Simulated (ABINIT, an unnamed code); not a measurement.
# Cs (Im-3m): phonons and their coupling to the electrons, part 2 of 5

How strong is the electron-phonon coupling in Cs (Im-3m)?

ABINIT 10.8.3; DFT PBE, scalar-relativistic, plane waves, PseudoDojo norm-conserving pseudopotentials.

So far. Step 3 (Self-consistent run for the response): The cell stands at 8.8e-4 GPa, close enough for phonons. Step 4 (Linear response at Γ): With one atom there are acoustic modes alone, which should vanish; they come out at 2.46 cm⁻¹ in size, the error that the sum rule removes later. The relaxed cell has a = 6.157 Å (conventional setting).

### 5. Linear response on the mesh

Linear response treats each wavevector of the 4×4×4 mesh in the unit cell; the first-order potentials are kept for the electron-phonon matrix elements.

dfpt_q.abi reads:

```
ndtset 7

# wavevectors
qpt1 0.25 0.0 0.0
qpt2 0.5 0.0 0.0
qpt3 0.25 0.25 0.0
qpt4 0.25 0.25 0.25
qpt5 -0.25 0.25 0.25
qpt6 0.5 0.5 0.25
qpt7 0.5 0.5 0.5

# displacements
getwfk_filepath "gso_WFK"
getwfq_filepath "gso_WFK"
kptopt 3
nqpt 1
rfphon 1
rfatpol 1 1
rfdir 1 1 1
tolvrs 1.0d-10
prtwf 0
prtpot 1

# basis, mesh and filling
ecut 19.0
ngkpt 8 8 8
nshiftk 1
shiftk 0.0 0.0 0.0
istwfk *1
occopt 7
tsmear 0.01
nband 10
nstep 100
diemac 1000000.0
prtebands 0
prtgsr 0

# cell and atoms
acell 3*1.0 Angstrom
rprim 
    -3.078309874 3.078309874 3.078309874
    3.078309874 -3.078309874 3.078309874
    3.078309874 3.078309874 -3.078309874
ntypat 1
znucl 55
natom 1
typat 1
xred 
    0.0 0.0 0.0
pp_dirpath "./pseudo"
pseudos "Cs.upf"
```

Command:

```bash
$ OMP_NUM_THREADS=1 mpirun -n 4 abinit dfpt_q.abi > dfpt_q.log
```

Numbers of over 12 decimals in the logs are rounded to 6 here.

dfpt_q.abo, the main output file:

```text
[banners, grids, parts of the stress and lines that vanish by symmetry left out]
- input  file    -> dfpt_q.abi
- output file    -> dfpt_q.abo
- root for input  files -> dfpt_qi
[...]
DATASET    1 : space group Im -3 m (#229); Bravais cI (body-center cubic)
[...]
nfft =       64000          nkpt =         512
[...]
DATASET    2 : space group Im -3 m (#229); Bravais cI (body-center cubic)
[...]
nfft =       64000          nkpt =         512
[...]
DATASET    3 : space group Im -3 m (#229); Bravais cI (body-center cubic)
[...]
nfft =       64000          nkpt =         512
[...]
DATASET    4 : space group Im -3 m (#229); Bravais cI (body-center cubic)
[...]
nfft =       64000          nkpt =         512
[...]
DATASET    5 : space group Im -3 m (#229); Bravais cI (body-center cubic)
[...]
nfft =       64000          nkpt =         512
[...]
DATASET    6 : space group Im -3 m (#229); Bravais cI (body-center cubic)
[...]
nfft =       64000          nkpt =         512
[...]
DATASET    7 : space group Im -3 m (#229); Bravais cI (body-center cubic)
[...]
nfft =       64000          nkpt =         512
[...]
== DATASET  1 ==================================================================
[...]
cutoff_energies: {ecut:  19.0, pawecutdg:  -1.0, }
[...]
Perturbation : displacement of atom   1   along direction   1
[...]
-ETOT  1   1.547467     -1.067E+03 4.593E+00 2.173E+04
 ETOT  2  0.436867     -1.111E+00 3.417E-02 5.373E+03
 ETOT  3  0.289036     -1.478E-01 7.941E-04 1.324E+03
 ETOT  4  0.243809     -4.523E-02 6.395E-05 7.570E+01
 ETOT  5  0.240805     -3.004E-03 5.308E-06 5.116E-01
[...]
At SCF step   15       vres2   =  6.02E-11 < tolvrs=  1.00E-10 =>converged.
[...]
Perturbation : displacement of atom   1   along direction   2
[...]
-ETOT  1  0.611902     -9.866E+02 4.587E+00 3.096E+01
[...]
At SCF step   14       vres2   =  1.09E-11 < tolvrs=  1.00E-10 =>converged.
[...]
Phonon wavevector (reduced coordinates) :  0.25000  0.00000  0.00000
 Phonon energies in Hartree :
[...]
Phonon frequencies in cm-1    :
-  5.465391E+00  1.545614E+01  2.423849E+01
[...]
== DATASET  2 ==================================================================
[...]
cutoff_energies: {ecut:  19.0, pawecutdg:  -1.0, }
[...]
- 55.00000   9.00000  171031                  znucl, zion, pspdat
[...]
Perturbation : displacement of atom   1   along direction   1
[...]
-ETOT  1   1.125905     -1.027E+03 4.590E+00 2.189E+01
[...]
ETOT 11  0.546853     -1.046E-11 6.680E-14 1.366E-10
 ETOT 12  0.546853     -8.640E-12 2.887E-15 1.125E-11
 At SCF step   12       vres2   =  1.13E-11 < tolvrs=  1.00E-10 =>converged.
[...]
Phonon wavevector (reduced coordinates) :  0.50000  0.50000  0.50000
 Phonon energies in Hartree :
[...]
Phonon frequencies in cm-1    :
-  3.272624E+01  3.272624E+01  3.272624E+01
[...]
fcart7     0.0000000000E+00  0.0000000000E+00  0.0000000000E+00
       
================================================================================
```

Numbers from this step:

| Property | Result |
| --- | --- |
| lowest mode on the q mesh (acoustic ones at the zone centre apart) | 5.47 cm⁻¹ |

Frequencies (cm⁻¹) before the sum rule at the irreducible wavevectors but Γ, which is solved apart; negative means imaginary. Frequencies by wavevector:

```
  q (fractions)  star  mode 1  mode 2  mode 3
       0.25 0 0    12    5.47   15.46   24.24
        0.5 0 0     6    7.31   21.85   35.19
    0.25 0.25 0    24   13.32   24.41   32.03
 0.25 0.25 0.25     2   26.17   26.17   26.17
-0.25 0.25 0.25     6   22.35   22.35   24.35
   0.5 0.5 0.25    12   22.52   27.73   33.82
    0.5 0.5 0.5     1   32.73   32.73   32.73
```

### 6. Interpolated phonon bands

anaddb transforms the dynamical matrices to force constants and back along the path; points of the mesh come back as solved, but for the sum rule and, in polar crystals, the LO-TO term at Γ; the rest is interpolation.

anaddb.abi reads:

```
ddb_filepath "all_DDB"
output_file "anaddb.abo"
outdata_prefix "anaddb"
ifcflag 1
ngqpt 4 4 4
nqshft 1
q1shft 0.0 0.0 0.0
asr 1
chneut 0
dipdip 0
dipquad 0
quadquad 0
enunit 0
eivec 0
nph1l 62
qph1l 
    0.0 0.0 0.0 1.0
    0.05 -0.05 0.05 1.0
    0.1 -0.1 0.1 1.0
    0.15 -0.15 0.15 1.0
    0.2 -0.2 0.2 1.0
    0.25 -0.25 0.25 1.0
    0.3 -0.3 0.3 1.0
    0.35 -0.35 0.35 1.0
    0.4 -0.4 0.4 1.0
    0.45 -0.45 0.45 1.0
    0.5 -0.5 0.5 1.0
    0.45 -0.45 0.5 1.0
    0.4 -0.4 0.5 1.0
    0.35 -0.35 0.5 1.0
    0.3 -0.3 0.5 1.0
    0.25 -0.25 0.5 1.0
    0.2 -0.2 0.5 1.0
    0.15 -0.15 0.5 1.0
    0.1 -0.1 0.5 1.0
    0.05 -0.05 0.5 1.0
    0.0 0.0 0.5 1.0
    0.0 0.0 0.45 1.0
    0.0 0.0 0.4 1.0
    0.0 0.0 0.35 1.0
    0.0 0.0 0.3 1.0
    0.0 0.0 0.25 1.0
    0.0 0.0 0.2 1.0
    0.0 0.0 0.15 1.0
    0.0 0.0 0.1 1.0
    0.0 0.0 0.05 1.0
    0.0 0.0 0.0 1.0
    0.025 0.025 0.025 1.0
    0.05 0.05 0.05 1.0
    0.075 0.075 0.075 1.0
    0.1 0.1 0.1 1.0
    0.125 0.125 0.125 1.0
    0.15 0.15 0.15 1.0
    0.175 0.175 0.175 1.0
    0.2 0.2 0.2 1.0
    0.225 0.225 0.225 1.0
    0.25 0.25 0.25 1.0
    0.275 0.175 0.275 1.0
    0.3 0.1 0.3 1.0
    0.325 0.025 0.325 1.0
    0.35 -0.05 0.35 1.0
    0.375 -0.125 0.375 1.0
    0.4 -0.2 0.4 1.0
    0.425 -0.275 0.425 1.0
    0.45 -0.35 0.45 1.0
    0.475 -0.425 0.475 1.0
    0.5 -0.5 0.5 1.0
    0.25 0.25 0.25 1.0
    0.225 0.225 0.275 1.0
    0.2 0.2 0.3 1.0
    0.175 0.175 0.325 1.0
    0.15 0.15 0.35 1.0
    0.125 0.125 0.375 1.0
    0.1 0.1 0.4 1.0
    0.075 0.075 0.425 1.0
    0.05 0.05 0.45 1.0
    0.025 0.025 0.475 1.0
    0.0 0.0 0.5 1.0
```

mrgddb.in reads:

```
all_DDB
merged
8
dfpt_gammao_DDB
dfpt_qo_DS1_DDB
dfpt_qo_DS2_DDB
dfpt_qo_DS3_DDB
dfpt_qo_DS4_DDB
dfpt_qo_DS5_DDB
dfpt_qo_DS6_DDB
dfpt_qo_DS7_DDB
```

Command:

```bash
$ mrgddb < mrgddb.in > mrgddb.log
$ OMP_NUM_THREADS=1 anaddb anaddb.abi > anaddb.log
```

anaddb.abo, the main output file:

```text
[banners, grids, parts of the stress and lines that vanish by symmetry left out]
-outvars_anaddb: echo values of input variables ----------------------

 Flags :
[...]
Phonon wavevector (reduced coordinates) :  0.00000  0.00000  0.00000
 Phonon energies in Hartree :
[...]
Phonon frequencies in cm-1    :
-  0.000000E+00  0.000000E+00  0.000000E+00
[...]
Phonon wavevector (reduced coordinates) :  0.05000 -0.05000  0.05000
 Phonon energies in Hartree :
[...]
Phonon frequencies in cm-1    :
-  4.710651E+00  4.710651E+00  5.772255E+00
[...]
Phonon wavevector (reduced coordinates) :  0.10000 -0.10000  0.10000
 Phonon energies in Hartree :
[...]
Phonon frequencies in cm-1    :
-  9.377507E+00  9.377507E+00  1.127349E+01
[...]
Phonon wavevector (reduced coordinates) :  0.15000 -0.15000  0.15000
 Phonon energies in Hartree :
[...]
Phonon frequencies in cm-1    :
-  1.392635E+01  1.392635E+01  1.627089E+01
  Phonon wavevector (reduced coordinates) :  0.20000 -0.20000  0.20000
 Phonon energies in Hartree :
[...]
Phonon frequencies in cm-1    :
-  1.824734E+01  1.824734E+01  2.060796E+01
  Phonon wavevector (reduced coordinates) :  0.25000 -0.25000  0.25000
 Phonon energies in Hartree :
[...]
Phonon frequencies in cm-1    :
-  2.221394E+01  2.221394E+01  2.422850E+01
  Phonon wavevector (reduced coordinates) :  0.30000 -0.30000  0.30000
 Phonon energies in Hartree :
[...]
Phonon frequencies in cm-1    :
-  2.570332E+01  2.570332E+01  2.716362E+01
  Phonon wavevector (reduced coordinates) :  0.35000 -0.35000  0.35000
 Phonon energies in Hartree :
[...]
Phonon frequencies in cm-1    :
-  2.860046E+01  2.860046E+01  2.947539E+01
  Phonon wavevector (reduced coordinates) :  0.40000 -0.40000  0.40000
 Phonon energies in Hartree :
[...]
Phonon frequencies in cm-1    :
-  3.079125E+01  3.079125E+01  3.118869E+01
  Phonon wavevector (reduced coordinates) :  0.45000 -0.45000  0.45000
 Phonon energies in Hartree :
[...]
Phonon frequencies in cm-1    :
-  3.216449E+01  3.216449E+01  3.226399E+01
  Phonon wavevector (reduced coordinates) :  0.50000 -0.50000  0.50000
 Phonon energies in Hartree :
[...]
Phonon frequencies in cm-1    :
-  3.263338E+01  3.263338E+01  3.263338E+01
  Phonon wavevector (reduced coordinates) :  0.45000 -0.45000  0.50000
 Phonon energies in Hartree :
[...]
Phonon frequencies in cm-1    :
-  3.216740E+01  3.239899E+01  3.267981E+01
  Phonon wavevector (reduced coordinates) :  0.40000 -0.40000  0.50000
 Phonon energies in Hartree :
[...]
Phonon frequencies in cm-1    :
-  3.080003E+01  3.171393E+01  3.281917E+01
  Phonon wavevector (reduced coordinates) :  0.35000 -0.35000  0.50000
 Phonon energies in Hartree :
[...]
Phonon frequencies in cm-1    :
-  2.861923E+01  3.063043E+01  3.304949E+01
[...]
Phonon wavevector (reduced coordinates) :  0.17500  0.17500  0.32500
 Phonon energies in Hartree :
[...]
Phonon frequencies in cm-1    :
-  1.999633E+01  2.525587E+01  3.068301E+01
  Phonon wavevector (reduced coordinates) :  0.15000  0.15000  0.35000
 Phonon energies in Hartree :
[...]
Phonon frequencies in cm-1    :
-  1.775039E+01  2.469256E+01  3.186562E+01
  Phonon wavevector (reduced coordinates) :  0.12500  0.12500  0.37500
 Phonon energies in Hartree :
[...]
Phonon frequencies in cm-1    :
-  1.544551E+01  2.404146E+01  3.286218E+01
  Phonon wavevector (reduced coordinates) :  0.10000  0.10000  0.40000
 Phonon energies in Hartree :
[...]
Phonon frequencies in cm-1    :
-  1.313676E+01  2.336007E+01  3.367303E+01
  Phonon wavevector (reduced coordinates) :  0.07500  0.07500  0.42500
 Phonon energies in Hartree :
[...]
Phonon frequencies in cm-1    :
-  1.091216E+01  2.271712E+01  3.429993E+01
  Phonon wavevector (reduced coordinates) :  0.05000  0.05000  0.45000
 Phonon energies in Hartree :
[...]
Phonon frequencies in cm-1    :
-  8.925743E+00  2.218620E+01  3.474526E+01
  Phonon wavevector (reduced coordinates) :  0.02500  0.02500  0.47500
 Phonon energies in Hartree :
[...]
Phonon frequencies in cm-1    :
-  7.452534E+00  2.183500E+01  3.501135E+01
  Phonon wavevector (reduced coordinates) :  0.00000  0.00000  0.50000
 Phonon energies in Hartree :
[...]
Phonon frequencies in cm-1    :
-  6.885913E+00  2.171203E+01  3.509984E+01
-
```

This step gave:

```
lowest frequency on the path : 0 cm⁻¹
```

Anaddb. The phonon branches at the labelled points (cm⁻¹):

```
    point  branch 1  branch 2  branch 3
        Γ         0         0         0
        H        33        33        33
        N         7        22        35
        Γ         0         0         0
        P        26        26        26
        H        33        33        33
jump to P        26        26        26
        N         7        22        35
```

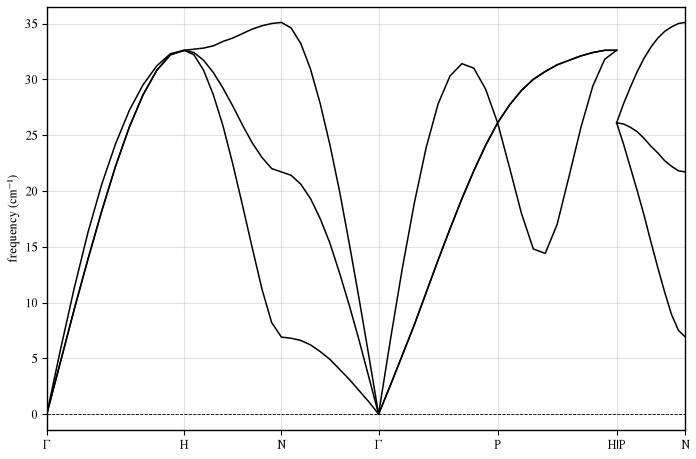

Phonon branches along the path.

All branches are real along the path.

### 7. Density of states

Sums over the zone need many more wavevectors than were solved, so the interpolation is sampled on a dense mesh.

anaddb.abi reads:

```
ddb_filepath "all_DDB"
output_file "anaddb.abo"
outdata_prefix "anaddb"
ifcflag 1
ngqpt 4 4 4
nqshft 1
q1shft 0.0 0.0 0.0
asr 1
chneut 0
dipdip 0
dipquad 0
quadquad 0
prtdos 2
ng2qpt 10 10 10
dosdeltae 4.5563e-06
ntemper 11
temperinc 100.0
tempermin 0.0
```

Command:

```bash
$ OMP_NUM_THREADS=1 anaddb anaddb.abi > anaddb.log
```

anaddb.abo, the main output file:

```text
[banners, grids, parts of the stress and lines that vanish by symmetry left out]
-outvars_anaddb: echo values of input variables ----------------------

 Flags :
     ifcflag         1
 Miscellaneous information :
         asr         1
      chneut         0
 Interatomic Force Constants Inputs :
      dipdip         0
     dipquad         0
    quadquad         0
      ifcana         0
      ifcout         0
 Description of grid 1 :
        brav         1
       ngqpt         4         4         4
      nqshft         1
      q1shft
                     0.00000000E+00  0.00000000E+00  0.00000000E+00
 Phonon DOS information :
   dosdeltae  4.55630000E-06
    dossmear  4.55633525E-06
 Description of grid 2 (Fourier interp. or BZ sampling):
      ng2qpt        10        10        10
      ngrids         4
      q2shft         0.00000000E+00  0.00000000E+00  0.00000000E+00

================================================================================

 read the DDB information and perform some checks

  ==== Info on the Cryst% object ====
 Real(R)+Recip(G) space primitive vectors, cartesian coordinates (Bohr,Bohr^-1):
 R(1)= -5.8171626  5.8171626  5.8171626  G(1)=  0.0000000  0.0859526  0.0859526
 R(2)=  5.8171626 -5.8171626  5.8171626  G(2)=  0.0859526  0.0000000  0.0859526
 R(3)=  5.8171626  5.8171626 -5.8171626  G(3)=  0.0859526  0.0859526  0.0000000
 Unit cell volume ucvol=  7.8739672E+02 bohr^3
 Angles (23,13,12)=  1.09471221E+02  1.09471221E+02  1.09471221E+02 degrees
 Time-reversal symmetry is present
 Reduced atomic positions [iatom, xred, symbol]:
    1)    0.0000000  0.0000000  0.0000000  Cs

 DDB file with 8 blocks has been read.

================================================================================

 Calculation of the interatomic forces

       Homogeneous q point set in the B.Z.
 Grid q points  :       64
  1)   0.00000000E+00  0.00000000E+00  0.00000000E+00
  2)   2.50000000E-01  0.00000000E+00  0.00000000E+00
  3)   5.00000000E-01  0.00000000E+00  0.00000000E+00
  4)  -2.50000000E-01  0.00000000E+00  0.00000000E+00
  5)   0.00000000E+00  2.50000000E-01  0.00000000E+00
  6)   2.50000000E-01  2.50000000E-01  0.00000000E+00
  7)   5.00000000E-01  2.50000000E-01  0.00000000E+00
  8)  -2.50000000E-01  2.50000000E-01  0.00000000E+00
  9)   0.00000000E+00  5.00000000E-01  0.00000000E+00
 10)   2.50000000E-01  5.00000000E-01  0.00000000E+00
 11)   5.00000000E-01  5.00000000E-01  0.00000000E+00
 12)  -2.50000000E-01  5.00000000E-01  0.00000000E+00
 13)   0.00000000E+00 -2.50000000E-01  0.00000000E+00
 14)   2.50000000E-01 -2.50000000E-01  0.00000000E+00
[...]
58)   2.50000000E-01  5.00000000E-01 -2.50000000E-01
 59)   5.00000000E-01  5.00000000E-01 -2.50000000E-01
 60)  -2.50000000E-01  5.00000000E-01 -2.50000000E-01
 61)   0.00000000E+00 -2.50000000E-01 -2.50000000E-01
 62)   2.50000000E-01 -2.50000000E-01 -2.50000000E-01
 63)   5.00000000E-01 -2.50000000E-01 -2.50000000E-01
 64)  -2.50000000E-01 -2.50000000E-01 -2.50000000E-01

 The interatomic forces have been obtained

================================================================================

 Calculation of phonon density of states

 Average speed of sound partial sums:     0.3696303242E-03 (at units)
-                                   =           0.8086 [km/s]

 Debye frequency from partial sums:     0.1560223138E-03 (Ha)
-                                 =     0.1026577509E+01 (THz)
-Debye temperature from partial sums:     0.4926795000E+02 (K)

 Average speed of sound:     0.2253464682E-03 (at units)
-                      =           0.4930 [km/s]

 Debye frequency from DOS:     0.9511956969E-04 (Ha)
-                        =     0.6258567032E+00 (THz)
-Debye temperature from DOS:     0.3003638448E+02 (K)

-
```

Numbers from this step:

| Property | Result |
| --- | --- |
| share of modes beyond 3i cm⁻¹ on the dense interpolated mesh | 0 |
| zero-point energy per atom | 4.13 meV |
| heat capacity at 300 K | 24.92 J/(mol atoms K) |
| vibrational entropy at 300 K | 82.88 J/(mol atoms K) |

The phonon density of states has structure finer than the step of the table below, so its rows give means over 5 cm⁻¹, whole bins alone (the curve runs from -30 to 65 cm⁻¹). Peaks (cm⁻¹: height): 14.0: 0.116, 22.0: 0.133, 32.0: 0.235.

Tetrahedra. Phonon density of states against wavenumber; means over each step:

```
wavenumber (cm⁻¹)  phonon density of states (1/cm⁻¹/cell)
               -5                                       0
                0                                  7.1e-4
                5                                  0.0141
               10                                  0.0760
               15                                  0.0977
               20                                  0.0979
               25                                   0.117
               30                                   0.132
               35                                  0.0602
               40                                       0
```

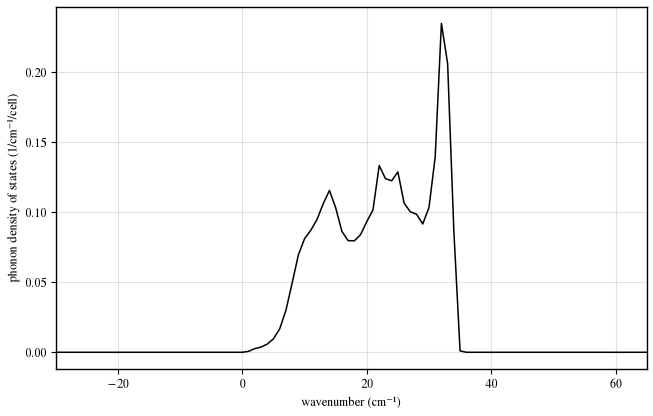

Phonon density of states, plotted against wavenumber.

Harmonic thermodynamic functions per atom, summed over the density of states scaled to three modes an atom; melting is ignored. Thermodynamic functions:

```
T (K)  F_vib (meV/atom)  S (J/mol-atom/K)  C_V (J/mol-atom/K)
    0              4.13                 0                   0
   50             -6.61             38.65               24.01
  100            -31.51             55.58                24.7
  200            -99.04             72.78               24.88
  300            -180.1             82.88               24.92
  400            -269.8             90.05               24.93
  500            -366.2             95.61               24.93
  600            -467.7             100.2               24.94
  700            -573.5               104               24.94
  800            -683.1             107.3               24.94
  900            -795.9             110.3               24.94
 1000            -911.5             112.9               24.94
```

At 300 K the heat capacity has reached 100 % of the Dulong-Petit value.

### 8. Levels on a dense mesh

The coupling is a sum over pairs of states at the Fermi level and needs a much denser mesh than the density does.

nscf.abi reads:

```
# bands on a dense mesh
iscf -2
getden_filepath "gso_DEN"
tolwfr 1.0d-16
nbdbuf 2
prtwf 1

# basis, mesh and filling
ecut 19.0
ngkpt 16 16 16
nshiftk 1
shiftk 0.0 0.0 0.0
istwfk *1
occopt 7
tsmear 0.01
nband 10
nstep 100
diemac 1000000.0
prtebands 0
prtgsr 0

# cell and atoms
acell 3*1.0 Angstrom
rprim 
    -3.078309874 3.078309874 3.078309874
    3.078309874 -3.078309874 3.078309874
    3.078309874 3.078309874 -3.078309874
ntypat 1
znucl 55
natom 1
typat 1
xred 
    0.0 0.0 0.0
pp_dirpath "./pseudo"
pseudos "Cs.upf"
```

Command:

```bash
$ OMP_NUM_THREADS=1 mpirun -n 4 abinit nscf.abi > nscf.log
```

nscf.abo, the main output file:

```text
[banners, grids, parts of the stress and lines that vanish by symmetry left out]
- input  file    -> nscf.abi
- output file    -> nscf.abo
- root for input  files -> nscfi
[...]
Symmetries : space group Im -3 m (#229); Bravais cI (body-center cubic)
[...]
mpw =        3151          nfft =       64000          nkpt =         145
[...]
== DATASET  1 ==================================================================
[...]
cutoff_energies: {ecut:  19.0, pawecutdg:  -1.0, }
[...]
-outvars: echo values of variables after computation
            acell      1.8897261259E+00  1.8897261259E+00  1.8897261259E+00 Bohr
================================================================================
```

(Continued in part 3 of 5.)

[Host names and launcher messages were left out of these logs when they were recorded.]

[Logs are printed without paths, hosts, clocks, repeated set-up lines and the standing remarks that a program may print on its own settings, such as how far it seeks lower states.]

[Hosts, paths, dates, database ids (printed as entryN), source tags and the programs' standing remarks are cut or masked in the printed files.]
